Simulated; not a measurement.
# Free energy of Mg₂Ge against volume

Mg₂Ge (space group Fm3̄m, No. 225). Phonons at six volumes (PBE) give the vibrational free energy that is added to the static energy. Triangles mark the minima; the curves are shifted so that they don't overlap.

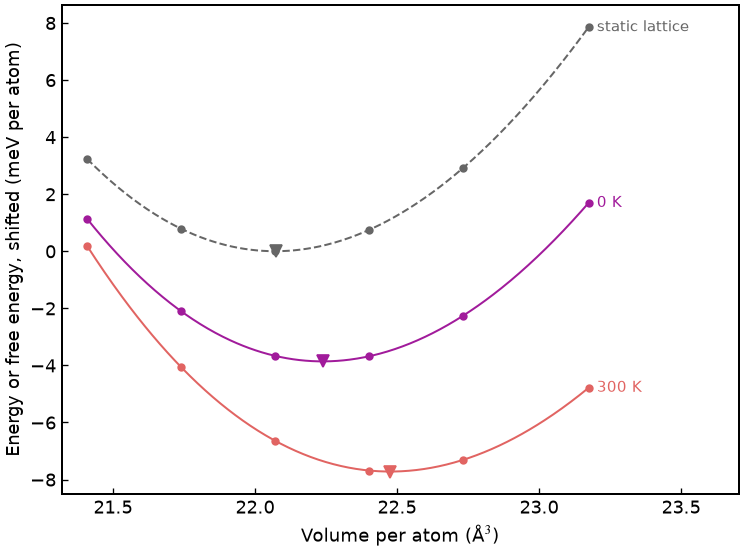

Zero-point vibrations alone move the best volume from 22.07 to 22.24 Å³ per atom, by 0.76 %. At 300 K the minimum lies at 22.47 Å³, 1.1 % above that at 0 K. Where phonons soften on expansion, a larger volume gains entropy, and with temperature that outweighs the elastic cost.

Unless a measurement is named, the values are calculated.

The run (DFPT phonons, PBE, Mg2Ge, 3 atoms, k-mesh 12×12×12, cutoff 420 eV, q-mesh 4×4×4) took 16 min on 4 threads of Arm Neoverse N1, shared host.
